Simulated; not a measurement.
# Which magnetic order has the lowest energy in MnPt?

MnPt, tetragonal, space group P4/mmm (No. 123), a = 2.830 Å and c = 3.660 Å. Several collinear patterns were run to self-consistency, and a Heisenberg model was made from the exchange couplings of one of them. Level: PBE.

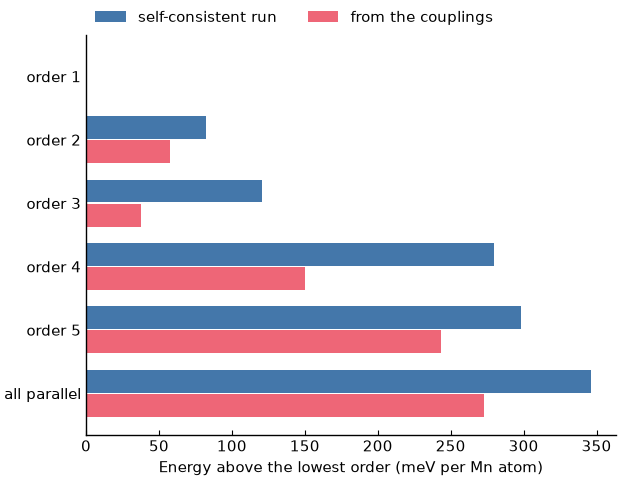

The table tells how many Mn neighbours at a given distance are antiparallel, for the strongest couplings that tell these orders apart (J in meV). Turning one neighbour from parallel to antiparallel adds 2J to the energy per atom. Other couplings, not listed, change the energies by up to 42.9 meV.

| order | of 4 at 2.83 Å (J = −24.2) | of 2 at 3.66 Å (J = 16.2) | of 4 at 4.00 Å (J = 2.41) | of 8 at 4.63 Å (J = −4.72) | of 8 at 5.42 Å (J = −7.84) | self-consistent (meV) | from couplings (meV) |
| --- | --- | --- | --- | --- | --- | --- | --- |
| order 1 | 4 | 0 | 0 | 8 | 0 | 0.00 | 0.00 |
| order 2 | 4 | 2 | 0 | 0 | 8 | 82.0 | 57.6 |
| order 3 | 2 | 0 | 4 | 4 | 8 | 120.8 | 37.9 |
| order 4 | 0 | 2 | 0 | 8 | 8 | 279.6 | 150.0 |
| order 5 | 2 | 2 | 4 | 4 | 0 | 298.0 | 243.0 |
| all parallel | 0 | 0 | 0 | 0 | 0 | 345.9 | 272.8 |

Of the six collinear orders, order 1 is lowest, 82.0 meV under order 2. The parallel order costs the most, 345.9 meV. Other patterns weren't tried. A model of fixed couplings doesn't carry over well here: taken from small rotations in the lowest state, they are off by up to 129.6 meV, and they swap order 2 and order 3. The measured Néel temperature is about 970 K (arXiv:2003.11569), though the pattern of that order isn't compared here.

Values given without a source come from calculations.

Run times and hardware (PBE, spin-polarised, MnPt, cutoff 420 eV), all on 4 threads of Arm Neoverse V1, shared host:

| run | atoms | k-mesh | runs | wall time |
| --- | --- | --- | --- | --- |
| SCF | 2 | 12×12×12 | 1 | 5 s |
| SCF | 4 | 6×12×12 | 2 | 4.2 to 5.3 s each |
| SCF | 4 | 12×12×6 | 1 | 4.5 s |
| SCF | 4 | 12×6×12 | 2 | 7.1 to 8.1 s each |
| SCF, exchange couplings and bands, from a saved state | 4 | 6×12×12 | 1 | 8.2 min |

Each time is that of one step. Some steps read the files of earlier runs, which need not all be listed here.
